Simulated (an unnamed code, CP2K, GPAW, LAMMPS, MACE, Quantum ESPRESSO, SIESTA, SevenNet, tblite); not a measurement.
# Quantum ESPRESSO runs on liquid 37SiO2-42B2O3-11CaO-11Na2O (mol %) at 2300 K (71 atoms)

Wanted: Quantum ESPRESSO inputs and outputs for liquid 37SiO2-42B2O3-11CaO-11Na2O (mol %) at 2300 K (71 atoms), checked against a plane-wave reference.

Program: Quantum ESPRESSO 7.5. Level of theory: the method is named at each step. Results are calculated unless marked as measured.

## (1) Set-up

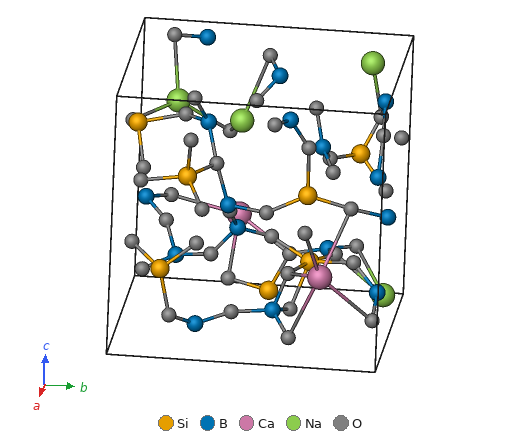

Start, viewed slightly off an axis; silicon orange, boron blue, calcium pink, sodium green, oxygen grey. Bonds to atoms that aren't drawn are left out. Some periodic images of atoms are drawn too.

The cell holds 71 atoms: 7 Si, 16 B, 2 Ca, 4 Na and 42 O. Its edges and angles: a = 9.484 Å, b = 9.484 Å, c = 9.484 Å, α = 90.0°, β = 90.0°, γ = 90.0°. 71 atoms (7 Si, 16 B, 2 Ca, 4 Na, 42 O) placed at random at 2.21 g/cm³, melted at 3000 K for 20 ps at fixed volume with the Buckingham and Coulomb pair potential of Guillot and Sator (Geochim. Cosmochim. Acta 71, 1249 (2007)) with the boron terms of Wang et al. (J. Non-Cryst. Solids 498, 294 (2018)). Snapshot at the end of a hold of 10 ps at 2300 K and zero pressure.

The yardstick, on the same geometry:

| Item | Value |
| --- | --- |
| method | Kohn-Sham DFT, PBE, PAW, plane waves (unnamed code); cutoff 420 eV, Γ point, fermi-dirac smearing of 0.05 eV; PAW set soft_2 |
| r.m.s. force component | 1.897 eV/Å |
| longest force | 7.751 eV/Å |
| pressure | -5.149 GPa |
| gap (highest filled to lowest empty level) | 0.8699 eV |
| SCF cycles | 11 |
| time | 4.7 s on 8 threads of Arm Neoverse V2, shared host |
| CPU time | 29 s |

## (2) PBE, sssp-1.3.0-efficiency, 60/480 Ry

Method: Kohn-Sham DFT, PBE, SSSP efficiency 1.3.0 pseudopotentials, plane waves.

The input, pw.in:

```
&control
  calculation = 'scf'
  pseudo_dir = './pseudo'
  outdir = './tmp'
  disk_io = 'none'
  tprnfor = .true.
  tstress = .true.
/
&system
  ibrav = 0
  nat = 71
  ntyp = 5
  ecutwfc = 60
  ecutrho = 480
  nosym = .true.
  occupations = 'smearing'
  smearing = 'fd'
  degauss = 0.003675
/
&electrons
  conv_thr = 3.5e-07
  electron_maxstep = 100
  mixing_beta = 0.4
  mixing_mode = 'plain'
  diagonalization = 'david'
/
ATOMIC_SPECIES
Si 28.085 Si.upf
B 10.810 B.upf
Ca 40.078 Ca.upf
Na 22.990 Na.upf
O 15.999 O.upf
CELL_PARAMETERS angstrom
9.48399 0.00000 0.00000
0.00000 9.48399 0.00000
0.00000 0.00000 9.48399
ATOMIC_POSITIONS crystal
Si 0.82160 0.16942 0.28977
Si 0.09089 0.82962 0.55837
Si 0.74673 0.70053 0.58696
Si 0.85977 0.26125 0.66613
Si 0.49930 0.03621 0.74955
Si 0.44703 0.68984 0.23922
Si 0.09052 0.50802 0.00650
B 0.82137 0.63258 0.89802
B 0.34735 0.71167 0.65398
B 0.14230 0.72613 0.20006
B 0.68966 0.40140 0.51216
B 0.40167 0.54757 0.93533
B 0.58517 0.30652 0.79594
B 0.63420 0.57573 0.10077
B 0.36963 0.18424 0.20711
B 0.02427 0.23797 0.94838
B 0.14986 0.04474 0.35623
B 0.45142 0.41722 0.35382
B 0.72799 0.29913 0.05685
B 0.57540 0.95658 0.17715
B 0.71945 0.97344 0.96198
B 0.67219 0.99420 0.50099
B 0.88362 0.97165 0.71830
Ca 0.00657 0.37975 0.26778
Ca 0.83230 0.76484 0.30101
Na 0.23495 0.39815 0.70055
Na 0.13700 0.14985 0.73139
Na 0.06855 0.85928 0.90474
Na 0.28272 0.95174 0.07748
O 0.47804 0.21106 0.78720
O 0.60136 0.07291 0.60819
O 0.83010 0.98035 0.86460
O 0.66468 0.42568 0.09254
O 0.38102 0.53824 0.30641
O 0.09524 0.58104 0.15535
O 0.43010 0.31951 0.23796
O 0.15862 0.93498 0.44250
O 0.85547 0.08851 0.63746
O 0.32160 0.68060 0.79502
O 0.72798 0.86129 0.54111
O 0.55326 0.39538 0.44706
O 0.68343 0.26107 0.91510
O 0.01122 0.12545 0.32619
O 0.33858 0.00235 0.70759
O 0.70185 0.95361 0.10623
O 0.95621 0.58746 0.91706
O 0.51553 0.85916 0.26771
O 0.60271 0.94782 0.86444
O 0.97822 0.71726 0.51253
O 0.99698 0.33325 0.58431
O 0.46178 0.76475 0.59478
O 0.80712 0.29961 0.39269
O 0.68716 0.35235 0.66915
O 0.28358 0.76814 0.22402
O 0.22474 0.72979 0.57374
O 0.82417 0.20959 0.11344
[... 11 atom lines left out ...]
O 0.77175 0.70024 0.77940
O 0.10547 0.12282 0.97474
O 0.00484 0.89332 0.68151
O 0.24605 0.13212 0.29998
K_POINTS gamma
```

The run is started by

```sh
OMP_NUM_THREADS=1 mpirun -np 2 pw.x -in pw.in > output.txt
```

What it wrote:

```text
Program PWSCF
     gamma-point specific algorithms are used
     Parallelization info
     sticks:   dense  smooth     PW     G-vecs:    dense   smooth      PW
     Min        6140    3070    769               511240   180694   22572
     Max        6141    3071    772               511245   180695   22573
     Sum       12281    6141   1541              1022485   361389   45145
     bravais-lattice index     =            0
     lattice parameter (alat)  =      17.9221  a.u.
     unit-cell volume          =    5756.6505 (a.u.)^3
     number of atoms/cell      =           71
     number of atomic types    =            5
     number of electrons       =       384.00
     number of Kohn-Sham states=          230
     kinetic-energy cutoff     =      60.0000  Ry
     charge density cutoff     =     480.0000  Ry
     scf convergence threshold =      3.5E-07
     mixing beta               =       0.4000
     number of iterations used =            8  plain     mixing
     Exchange-correlation= SLA  PW   PBX  PBC
                           (   1   4   3   4   0   0   0)
     crystal axes: (cart. coord. in units of alat)
               a(1) = (   1.000000   0.000000   0.000000 )
               a(2) = (   0.000000   1.000000   0.000000 )
               a(3) = (   0.000000   0.000000   1.000000 )
     reciprocal axes: (cart. coord. in units 2 pi/alat)
               b(1) = (  1.000000  0.000000  0.000000 )
               b(2) = (  0.000000  1.000000  0.000000 )
               b(3) = (  0.000000  0.000000  1.000000 )
     PseudoPot. # 1 for Si:
     Pseudo is Ultrasoft + core correction, Zval =  4.0
     PseudoPot. # 2 for B :
     Pseudo is Ultrasoft + core correction, Zval =  3.0
     PseudoPot. # 3 for Ca:
     Pseudo is Ultrasoft + core correction, Zval = 10.0
     PseudoPot. # 4 for Na:
     Pseudo is Ultrasoft, Zval =  9.0
     PseudoPot. # 5 for O :
     Pseudo is Projector augmented-wave + core cor, Zval =  6.0
     atomic species   valence    mass     pseudopotential
     Si                4.00    28.08500     Si( 1.00)
     B                 3.00    10.81000     B ( 1.00)
     Ca               10.00    40.07800     Ca( 1.00)
     Na                9.00    22.99000     Na( 1.00)
     O                 6.00    15.99900     O ( 1.00)
     No symmetry found
   Cartesian axes
     number of k points=     1  Fermi-Dirac smearing, width (Ry)=  0.0037
                       cart. coord. in units 2pi/alat
        k(    1) = (   0.0000000   0.0000000   0.0000000), wk =   2.0000000
     Dense  grid:   511243 G-vectors     FFT dimensions: ( 125, 125, 125)
     Smooth grid:   180695 G-vectors     FFT dimensions: (  90,  90,  90)
     Initial potential from superposition of free atoms
     starting charge     383.9554, renormalised to     384.0000
     Starting wfcs are  300 randomized atomic wfcs
     Self-consistent Calculation
     iteration #  1     ecut=    60.00 Ry     beta= 0.40
     total energy              =   -2464.34245140 Ry
     estimated scf accuracy    <      15.78932044 Ry
     iteration #  2     ecut=    60.00 Ry     beta= 0.40
     total energy              =   -2467.86477977 Ry
     estimated scf accuracy    <       1.19189599 Ry
     iteration #  3     ecut=    60.00 Ry     beta= 0.40
     total energy              =   -2468.06214006 Ry
     estimated scf accuracy    <       0.55799987 Ry
     iteration #  4     ecut=    60.00 Ry     beta= 0.40
     total energy              =   -2468.07806884 Ry
     estimated scf accuracy    <       0.14004308 Ry
     iteration #  5     ecut=    60.00 Ry     beta= 0.40
     total energy              =   -2468.08674169 Ry
     estimated scf accuracy    <       0.07019608 Ry
     iteration #  6     ecut=    60.00 Ry     beta= 0.40
     total energy              =   -2468.09592679 Ry
     estimated scf accuracy    <       0.00648100 Ry
     iteration #  7     ecut=    60.00 Ry     beta= 0.40
     total energy              =   -2468.09683896 Ry
     estimated scf accuracy    <       0.00076834 Ry
     iteration #  8     ecut=    60.00 Ry     beta= 0.40
     total energy              =   -2468.09708613 Ry
     estimated scf accuracy    <       0.00044729 Ry
     iteration #  9     ecut=    60.00 Ry     beta= 0.40
     total energy              =   -2468.09710541 Ry
     estimated scf accuracy    <       0.00005997 Ry
     iteration # 10     ecut=    60.00 Ry     beta= 0.40
     total energy              =   -2468.09712550 Ry
     estimated scf accuracy    <       0.00001517 Ry
     iteration # 11     ecut=    60.00 Ry     beta= 0.40
     total energy              =   -2468.09712873 Ry
     estimated scf accuracy    <       0.00000085 Ry
     iteration # 12     ecut=    60.00 Ry     beta= 0.40
     total energy              =   -2468.09712902 Ry
     estimated scf accuracy    <       0.00000043 Ry
     iteration # 13     ecut=    60.00 Ry     beta= 0.40
     End of self-consistent calculation
          k = 0.0000 0.0000 0.0000 ( 22573 PWs)   bands (ev):
   -47.7380 -47.3064 -46.9986 -46.9728 -37.1623 -36.4318 -19.7318 -19.6633
   -19.5663 -19.3561 -19.2408 -19.1736 -19.0201 -19.0070 -18.9288 -18.9094
   -18.9009 -18.8209 -18.7041 -18.5197 -18.2202 -18.1627 -18.0153 -17.7527
   -17.6586 -17.5384 -17.5047 -17.4101 -17.3887 -17.3354 -17.0056 -16.8131
   -16.7096 -16.6374 -16.5751 -16.4274 -16.3327 -16.2368 -16.2014 -16.1346
   -15.8410 -15.6715 -15.5765 -15.5057 -15.4702 -15.2322 -15.1573 -14.9943
   -14.9542 -14.8946 -14.7122 -14.5451 -14.4668 -14.3817 -14.3169 -14.2513
   -14.1867 -13.8010 -13.6635 -13.4190 -13.3845 -12.9267 -12.6991 -11.8600
   -11.5485 -11.3050  -7.4784  -6.9964  -6.7288  -6.7057  -6.5207  -6.3861
    -5.9055  -5.7810  -5.5382  -5.4249  -5.2415  -5.0961  -4.9153  -4.7766
    -4.7122  -4.5746  -4.5039  -4.3807  -4.3130  -4.1756  -4.1141  -3.9333
    -3.8049  -3.7783  -3.4200  -3.3829  -3.2264  -3.1857  -3.0569  -2.9853
[...]
3.6075   3.6214   3.7664   3.9406   4.4295   4.5754   4.8493   5.4300
     6.3068   6.8246   7.0741   7.1838   7.4392   7.6560   7.7809   7.9515
     8.0145   8.2285   8.3028   8.4132   8.5310   8.6245   8.6878   8.7774
     8.9725   9.0377   9.0737   9.0946   9.1769   9.2486   9.3113   9.4494
     9.4874   9.5604   9.6448   9.7763   9.8624   9.9660  10.0551  10.0991
    10.2998  10.3894  10.4882  10.6224  10.6542  10.7767
     the Fermi energy is     5.8684 ev
!    total energy              =   -2468.09712913 Ry
     estimated scf accuracy    <       0.00000004 Ry
     smearing contrib. (-TS)   =      -0.00002235 Ry
     internal energy E=F+TS    =   -2468.09710678 Ry
     The total energy is F=E-TS. E is the sum of the following terms:
     one-electron contribution =   -1174.20836863 Ry
     hartree contribution      =     775.28851706 Ry
     xc contribution           =    -487.30945875 Ry
     ewald contribution        =   -1182.75973256 Ry
     one-center paw contrib.   =    -399.10806390 Ry
     convergence has been achieved in  13 iterations
     Forces acting on atoms (cartesian axes, Ry/au):
     atom    1 type  1   force =     0.07057048   -0.13203220    0.05610980
     atom    2 type  1   force =     0.14567581   -0.11965437   -0.09321293
     atom    3 type  1   force =     0.02046963   -0.06829364    0.20716019
     atom    4 type  1   force =     0.14817421    0.06188153    0.07277570
     atom    5 type  1   force =    -0.07471087    0.00117095   -0.02576111
     atom    6 type  1   force =     0.05759921   -0.04415920   -0.02953855
     atom    7 type  1   force =     0.07413822    0.13589747   -0.15012568
     atom    8 type  2   force =    -0.06695886    0.04174473    0.08849270
     atom    9 type  2   force =     0.00092350    0.05967205    0.09643127
     atom   10 type  2   force =     0.03080482    0.00886771   -0.03121143
     atom   11 type  2   force =    -0.10561941    0.08847255   -0.04530371
     atom   12 type  2   force =    -0.03191480    0.05362428   -0.03342061
[...]
atom   67 type  5   force =     0.09282195    0.02688645   -0.11851271
     atom   68 type  5   force =    -0.00661656   -0.02631529   -0.12559512
     atom   69 type  5   force =    -0.04366863    0.01755833   -0.04611702
     atom   70 type  5   force =    -0.11805064    0.13770584    0.18395905
     atom   71 type  5   force =     0.11780764    0.05201074   -0.08676352
     Total force =     1.081876     Total SCF correction =     0.000356
     Computing stress (Cartesian axis) and pressure
          total   stress  (Ry/bohr**3)                   (kbar)     P=      -54.19
  -0.00058641   0.00029349   0.00001972          -86.26       43.17        2.90
   0.00029349  -0.00002804   0.00013301           43.17       -4.12       19.57
   0.00001972   0.00013301  -0.00049067            2.90       19.57      -72.18
     Message from routine punch:
     Nothing written, as per user request (disk_io='none')
```

Banners, paths, timers and routine set-up lines are dropped from the logs unmarked, and long logs keep their key lines alone; longer cuts are marked.

Compared with the plane-wave run:

| Property | Result |
| --- | --- |
| r.m.s. force component | 1.906 eV/Å |
| r.m.s. difference of force components | 36.84 meV/Å |
| longest difference of force vectors | 172.3 meV/Å |
| force difference over r.m.s. force | 1.942 % |
| slope of forces against the reference's | 1.005 |
| correlation of force components | 0.9998 |
| gap (highest filled to lowest empty level) | 0.8768 eV |
| gap difference | 0.0069 eV |
| pressure | -5.419 GPa |
| pressure difference | -0.2702 GPa |

Length of the force difference by element (eV/Å):

```csv
element,atoms,mean,most
B,16,0.030,0.049
Ca,2,0.0063,0.0071
Na,4,0.030,0.048
O,42,0.064,0.17
Si,7,0.062,0.11
```

Levels nearest the highest filled one (eV from it): -2.39, -2.21, -2.06, -1.95, -1.82, -1.81, -1.66, -1.49, -1.00, -0.85, -0.58, 0.00, 0.88, 1.39, 1.64, 1.75, 2.01, 2.23, 2.35, 2.52, 2.58, 2.80, 2.87, 2.98.

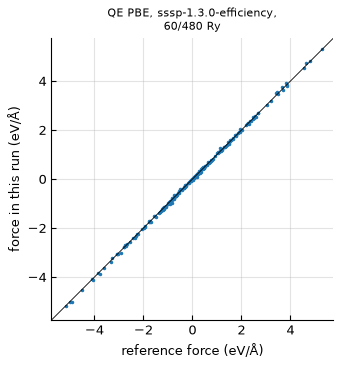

Force components against those of the reference; the line marks equality.

A closer look about B9, picked at random: 9 atoms, nearest first, numbered in the order of the input, with positions taken from that point.

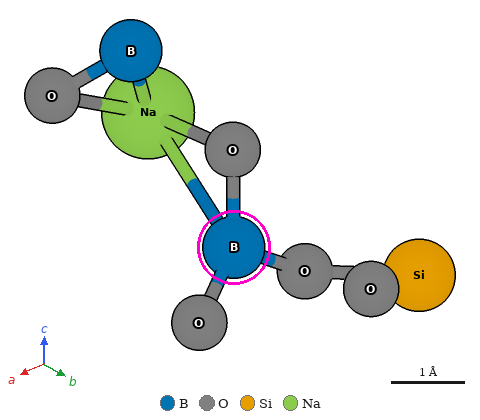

The atoms of the table, within 3.3 Å (arrows a, b, c point along x, y, z); some may hide others; the central atom is ringed.

```
atom      x      y      z  distance (Å)     Fx     Fy  Fz (eV/Å)
  B9   0.00   0.00   0.00          0.00   0.02   1.53       2.48
 O51   1.09   0.50  -0.56          1.32   3.45  -1.03      -1.16
 O39  -0.24  -0.29   1.34          1.39  -0.03  -0.91       0.73
 O55  -1.16   0.17  -0.76          1.40  -0.65  -0.78       0.33
 O44  -0.08   2.76   0.51          2.80   0.28   0.05       1.14
 Si2  -2.43   1.12  -0.91          2.83   3.75  -3.08      -2.40
 B12   0.52  -1.56   2.67          3.13  -0.82   1.38      -0.86
Na26  -1.07  -2.97   0.44          3.19   0.43   1.21       0.13
 O62   1.33  -2.27   1.96          3.28   2.26  -2.65      -2.04
```

Forces lie 1.9 % from the reference's.

## (3) What came out

| Property | Result |
| --- | --- |
| force difference from the reference | QE PBE, sssp-1.3.0-efficiency, 60/480 Ry, 1.9 % |

**Reading.** PBE on plane waves or a grid with other potentials, cutoffs or grids differs from the reference by 1.9 % (QE PBE, sssp-1.3.0-efficiency, 60/480 Ry) of the r.m.s. force; this holds the reference's own error, so differences of a few per cent don't tell which side is nearer the exact PBE result (QE's 60 Ry are 816 eV, against the reference's 420 eV). PBE gaps agree with the reference's 0.870 eV within 0.007 eV. The frame stands for 2300 K, but pressures are static and levels are smeared at 580 K. The network of bonds at the start is that of the classical potential that made the cell, and needn't be the one that DFT or experiment would give. The reference's stress is far from hydrostatic: its diagonal is -8.3, -0.2, -6.9 GPa, compression counted positive. The electronic-structure runs sample only Γ, in a cell whose shortest periodic width is 9 Å.

[Also dropped from logs without a mark: logging warnings of Python, and SIESTA's first energy breakdown and zero terms.]

[Logs are printed without paths, hosts, clocks, repeated set-up lines and the standing remarks that a program may print on its own settings, such as how far it seeks lower states.]

[Hosts, paths, dates, database ids (printed as entryN), source tags and the programs' standing remarks are cut or masked in the printed files.]
